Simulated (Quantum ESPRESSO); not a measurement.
# Electron–phonon coupling in Pt

Pt, cubic, space group Fm3̄m (No. 225); a = 3.967 Å. Computed with PBE in Quantum ESPRESSO: phonons by linear response on 4 × 4 × 4 wavevectors and couplings interpolated to a 32 × 32 × 32 mesh.

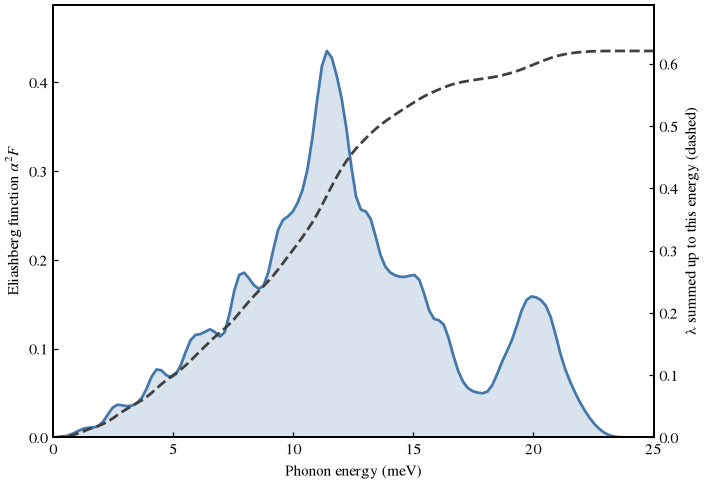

α²F counts the phonons at each energy, weighted by how strongly they scatter electrons at the Fermi level; λ is twice the integral of α²F(ω)/ω. The dashed line ends at λ = 0.61. Phonons under 10.2 meV supply half of it. The logarithmic mean of the phonon energies, weighted by the coupling, is 8.8 meV. With μ* = 0.1 for the Coulomb repulsion the Allen–Dynes formula turns these numbers into a superconducting transition near 3 K, an estimate that depends strongly on λ and μ*. The density of states at the Fermi level is 1.10 per eV, spin and cell.

Spin–orbit coupling is left out; with Pt in the crystal it can change these values noticeably.

Measured cost of this study's runs, whether or not they are used above (PBE, Pt, 1 atom, cutoff 1142.9 eV), all on 8 MPI ranks of Arm Neoverse N1, shared host:

| program | run | k-mesh | q-mesh | fine q-mesh | dense mesh | wall time |
| --- | --- | --- | --- | --- | --- | --- |
| Quantum ESPRESSO's pw.x | SCF | 12×12×12 | – | – | – | 6.2 s |
| Quantum ESPRESSO's ph.x | phonons by linear response | 12×12×12 | 4×4×4 | – | – | 19 min |
| Quantum ESPRESSO's epw.x | Eliashberg function and coupling | 8×8×8 | 4×4×4 | 16×16×16 | 32×32×32 | 18 min |

Each time is that of one step. Some steps read the files of earlier runs, which need not all be listed here.

[This study's Quantum ESPRESSO runs used version 7.5.]
